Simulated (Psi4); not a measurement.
# C2H5F (SMILES CCF): HSE06/aug-cc-pVDZ

What is the energy change on altering one bond length of C2H5F at HSE06/aug-cc-pVDZ? 

The calculation is run with Psi4 1.11.

**Experimental background.**

NIST CCCBDB quotes, for the gas: dipole moment 1.96 D.

The results are compared with them further down.

### 1 The system as given

C2H5F: 8 atoms, total charge 0, spin state singlet. SMILES: `CCF`. The shape is that of a PBE0-D4/def2-TZVP optimisation.

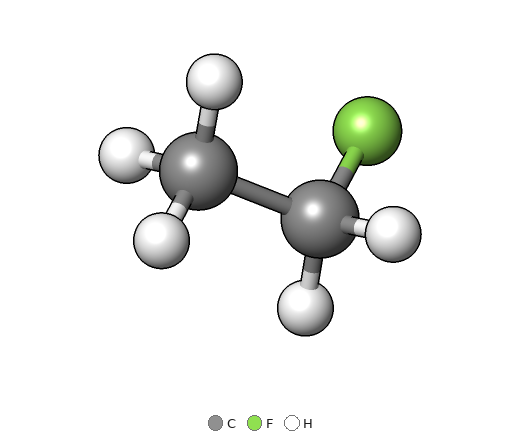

The structure, seen from a chosen angle (carbon grey, fluorine green, hydrogen white).

### 2 Energy and forces at HSE06/aug-cc-pVDZ

c2h5f.py reads:

```python
import psi4

psi4.set_memory(1600000000)
psi4.set_num_threads(1)
psi4.core.set_output_file('output.dat', False)

m = psi4.geometry("""
C     -0.81579477     1.07128574    -0.50002153
C      0.71507237    -1.13213492     0.43558187
F      3.14318146    -0.35224495     1.03273533
H     -2.72857555     0.44862098    -0.96867361
H      0.03514891     1.88689154    -2.19283820
H     -0.94542998     2.53790219     0.94448512
H      0.87683292    -2.61065664    -1.00117690
H     -0.10639158    -1.95775627     2.14446121
units bohr
symmetry c1
""")

psi4.set_options({
    'puream': True,
    'e_convergence': 1e-09,
    'd_convergence': 1e-08,
    'scf_type': 'pk',
    'dft_radial_points': 99,
    'dft_spherical_points': 590,
})

energy_value, wavefunction = psi4.gradient('hse06/aug-cc-pVDZ', molecule=m, return_wfn=True)
psi4.oeprop(wavefunction, 'DIPOLE', 'MULLIKEN_CHARGES', 'QUADRUPOLE')
print('gradient / Eh bohr^-1')
print(energy_value.np.round(6))
print(f'energy = {wavefunction.energy():.10f} Eh')
```

Launch:

```bash
$ python c2h5f.py
```

output.dat:

```text
[...]
  Running in c1 symmetry.
[...]
  Nuclear repulsion =   79.415969169576826
[...]
  Multiplicity = 1
[...]
  Nalpha       = 13
  Nbeta        = 13
[...]
    Number of basis functions: 114
[...]
   @RKS iter   1:  -178.61468955965850   -2.72370e-01   6.48549e-03 DIIS/ADIIS
[...]
   @RKS iter  11:  -178.90216610116454   -2.84217e-14   1.13880e-09 DIIS
[...]
    Orbital Energies [Eh]
    ---------------------
    Doubly Occupied:
       1A    -24.759149     2A    -10.292003     3A    -10.217835
       4A     -1.209273     5A     -0.776045     6A     -0.636246
       7A     -0.500811     8A     -0.498458     9A     -0.455431
      10A     -0.397366    11A     -0.392262    12A     -0.339591
      13A     -0.329762
[...]
  @RKS Final Energy:  -178.90216610116454
   => Energetics <=
    Nuclear Repulsion Energy =             79.4159691695768259
    One-Electron Energy =                -402.1691776457946617
    Two-Electron Energy =                 161.7027873147276296
    DFT Exchange-Correlation Energy =     -17.8517449396743544
    Empirical Dispersion Energy =           0.0000000000000000
    VV10 Nonlocal Energy =                  0.0000000000000000
    Total Energy =                       -178.9021661011645392
[...]
  -Total Gradient:
     Atom            X                  Y                   Z
    ------   -----------------  -----------------  -----------------
       1       -0.001237386479     0.000807675091    -0.000497500936
       2        0.006627770097     0.000084594510     0.002014654257
       3       -0.008003553628    -0.002251723841    -0.002029203692
       4        0.003640284729     0.001461228971     0.000834141833
       5       -0.001643470361    -0.001561317523     0.003412066062
       6        0.000330030546    -0.002900900611    -0.002939890728
       7       -0.000798822422     0.002826221051     0.002670419208
       8        0.001112714527     0.001552640611    -0.003459885243
[...]
 Multipole Moments:
 ------------------------------------------------------------------------------------
     Multipole            Electronic (a.u.)      Nuclear  (a.u.)        Total (a.u.)
 ------------------------------------------------------------------------------------
 L = 1.  Multiply by 2.5417464519 to convert [e a0] to [Debye]
 Dipole X            :          4.5686355           -5.2858605           -0.7172249
 Dipole Y            :         -0.7637672            0.6205919           -0.1431753
 Dipole Z            :          1.5864319           -1.7809000           -0.1944682
 Magnitude           :                                                    0.7567884
 L = 2.  Multiply by 1.3450342976 to convert [e a0^2] to [Debye ang]
 Quadrupole XX       :        -97.5634265           82.4866904          -15.0767361
 Quadrupole XY       :         22.8755347          -22.7465654            0.1289693
[...]
```

Standard output:

```text
gradient / Eh bohr^-1
[[-1.237e-03  8.080e-04 -4.980e-04]
 [ 6.628e-03  8.500e-05  2.015e-03]
 [-8.004e-03 -2.252e-03 -2.029e-03]
 [ 3.640e-03  1.461e-03  8.340e-04]
 [-1.643e-03 -1.561e-03  3.412e-03]
 [ 3.300e-04 -2.901e-03 -2.940e-03]
 [-7.990e-04  2.826e-03  2.670e-03]
 [ 1.113e-03  1.553e-03 -3.460e-03]]
energy = -178.9021661012 Eh
```

It took 50 s on 1 thread of Intel Xeon 6975P-C (Granite Rapids), shared host; peak memory 0.84 GiB.

### 3 The distorted shape at the same level

job.json reads:

```json
{
 "schema_name": "qcschema_input",
 "schema_version": 1,
 "molecule": {
  "schema_name": "qcschema_molecule",
  "schema_version": 2,
  "symbols": ["C", "C", "F", "H", "H", "H", "H", "H"],
  "geometry": [-1.24123448, 0.66351497, 0.34632066, 0.28963265, -1.53990569, 1.28192406, 2.71774175, -0.76001572, 1.87907752, -3.15401526, 0.04085021, -0.12233142, 0.03514891, 1.88689154, -2.1928382, -1.37086969, 2.13013141, 1.79082731, 0.45139321, -3.01842741, -0.15483471, -0.53183129, -2.36552704, 2.9908034],
  "molecular_charge": 0,
  "molecular_multiplicity": 1,
  "fix_symmetry": "c1",
  "fix_com": true,
  "fix_orientation": true
 },
 "driver": "gradient",
 "model": {
  "method": "hse06",
  "basis": "aug-cc-pVDZ"
 },
 "keywords": {
  "puream": true,
  "e_convergence": 1e-09,
  "d_convergence": 1e-08,
  "scf_type": "pk",
  "dft_radial_points": 99,
  "dft_spherical_points": 590
 }
}
```

Launch:

```bash
$ psi4 --qcschema job.json -n 1 --memory 1600MB
```

stdout:

```text
[...]
  Running in c1 symmetry.
[...]
  Nuclear repulsion =   77.849467966818921
[...]
  Multiplicity = 1
[...]
  Nalpha       = 13
  Nbeta        = 13
[...]
    Number of basis functions: 114
[...]
   @RKS iter   1:  -178.47882733956774   -2.70236e-01   6.76274e-03 DIIS/ADIIS
[...]
   @RKS iter  11:  -178.82775551277024   -8.86757e-12   5.03700e-09 DIIS
[...]
    Orbital Energies [Eh]
    ---------------------
    Doubly Occupied:
       1A    -24.762179     2A    -10.300081     3A    -10.262093
       4A     -1.212278     5A     -0.774266     6A     -0.628889
       7A     -0.505171     8A     -0.497492     9A     -0.457977
      10A     -0.401435    11A     -0.358308    12A     -0.344302
      13A     -0.307381
[...]
  @RKS Final Energy:  -178.82775551277024
   => Energetics <=
    Nuclear Repulsion Energy =             77.8494679668189207
    One-Electron Energy =                -398.9448961659233532
    Two-Electron Energy =                 160.0144097166157735
    DFT Exchange-Correlation Energy =     -17.7467370302815581
    Empirical Dispersion Energy =           0.0000000000000000
    VV10 Nonlocal Energy =                  0.0000000000000000
    Total Energy =                       -178.8277555127702385
[...]
 Multipole Moments:
 ------------------------------------------------------------------------------------
     Multipole            Electronic (a.u.)      Nuclear  (a.u.)        Total (a.u.)
 ------------------------------------------------------------------------------------
 L = 1.  Multiply by 2.5417464519 to convert [e a0] to [Debye]
 Dipole X            :        -14.9462374           14.1798907           -0.7663468
 Dipole Y            :         13.1625476          -13.4245671           -0.2620195
 Dipole Z            :        -29.0034013           28.9927924           -0.0106089
 Magnitude           :                                                    0.8099717
[...]
  -Total Gradient:
     Atom            X                  Y                   Z
    ------   -----------------  -----------------  -----------------
       1       -0.030875291454    -0.022547215311     0.055159289880
       2       -0.001426151308    -0.006705517701     0.013827329349
       3       -0.006261690562    -0.000528261340    -0.003221236365
       4        0.001381202547    -0.001156092066     0.008477969301
       5        0.038030294286     0.036031662045    -0.075298730296
       6       -0.004143978926    -0.008026274887     0.003699414867
       7       -0.000320869975     0.002933437714     0.001913778372
       8        0.003626862621    -0.000004943561    -0.004552818363
[...]
```

The result, in JSON:

```text
{
 "driver": "gradient",
 "model": {
  "method": "hse06",
  "basis": "aug-cc-pVDZ"
 },
 "success": true,
 "return_result": [-0.030875291454318807, -0.022547215311484042, 0.055159289880435836, -0.0014261513079379916, -0.006705517700988345, 0.013827329349036615, -0.006261690562209876, -0.0005282613399124891, -0.003221236365204612, 0.0013812025468096234, -0.0011560920664027696, 0.008477969300835907, 0.038030294286490234, 0.03603166204506795, -0.07529873029575136, -0.004143978926424638, -0.008026274886563184, 0.0036994148667930937, -0.0003208699753993755, 0.002933437714361317, 0.0019137783721841772, 0.0036268626205673074, -4.9435605095835e-06, -0.004552818363105879],
 "properties": {
  "calcinfo_nbasis": 114,
  "calcinfo_nmo": 114,
  "calcinfo_nalpha": 13,
  "calcinfo_nbeta": 13,
  "calcinfo_natom": 8,
  "nuclear_repulsion_energy": 77.84946796681892,
  "return_energy": -178.82775551277024,
  "return_gradient": [-0.030875291454318807, -0.022547215311484042, 0.055159289880435836, -0.0014261513079379916, -0.006705517700988345, 0.013827329349036615, -0.006261690562209876, -0.0005282613399124891, -0.003221236365204612, 0.0013812025468096234, -0.0011560920664027696, 0.008477969300835907, 0.038030294286490234, 0.03603166204506795, -0.07529873029575136, -0.004143978926424638, -0.008026274886563184, 0.0036994148667930937, -0.0003208699753993755, 0.002933437714361317, 0.0019137783721841772, 0.0036268626205673074, -4.9435605095835e-06, -0.004552818363105879],
  "scf_one_electron_energy": -398.94489616592335,
  "scf_two_electron_energy": 160.01440971661577,
  "scf_xc_energy": -17.746737030281558,
  "scf_dipole_moment": [-0.766346764274072, -0.26201947415264826, -0.010608943835908491],
  "scf_total_energy": -178.82775551277024,
  "scf_total_gradient": [-0.030875291454318807, -0.022547215311484042, 0.055159289880435836, -0.0014261513079379916, -0.006705517700988345, 0.013827329349036615, -0.006261690562209876, -0.0005282613399124891, -0.003221236365204612, 0.0013812025468096234, -0.0011560920664027696, 0.008477969300835907, 0.038030294286490234, 0.03603166204506795, -0.07529873029575136, -0.004143978926424638, -0.008026274886563184, 0.0036994148667930937, -0.0003208699753993755, 0.002933437714361317, 0.0019137783721841772, 0.0036268626205673074, -4.9435605095835e-06, -0.004552818363105879],
  "scf_iterations": 11
 }
}
```

Run time: 50 s. Hardware: 1 thread of Intel Xeon 6975P-C (Granite Rapids), shared host; peak memory 0.84 GiB.

### 4 Summary of results

Level: HSE06/aug-cc-pVDZ.

| quantity | value |
| --- | --- |
| first shape: total energy | -178.90217 Eh |
| first shape: dipole moment | 1.92 D |
| first shape: HOMO energy | -8.97 eV |
| first shape: LUMO energy | -0.24 eV |
| first shape: HOMO–LUMO gap | 8.73 eV |
| first shape: largest force on an atom | 0.440 eV/Å |
| distorted shape: total energy | -178.82776 Eh |
| distorted shape: dipole moment | 2.06 D |
| distorted shape: HOMO energy | -8.36 eV |
| distorted shape: LUMO energy | -1.01 eV |
| distorted shape: HOMO–LUMO gap | 7.36 eV |
| distorted shape: largest force on an atom | 4.717 eV/Å |
| energy change with the C1–H5 bond stretched from 1.092 to 1.637 Å | 2.025 eV |

**Reading.** With the C1–H5 bond stretched from 1.092 to 1.637 Å the energy rises by 2.02 eV (47 kcal/mol). The first shape isn't relaxed at this level, so the change isn't measured from a minimum. The largest force (first shape) is 0.44 eV/Å: the shape isn't a stationary point for this species at this level. Experiment gives 1.96 D for the dipole moment (NIST CCCBDB), so the computed value is 0.04 D (1.9 %) too low.
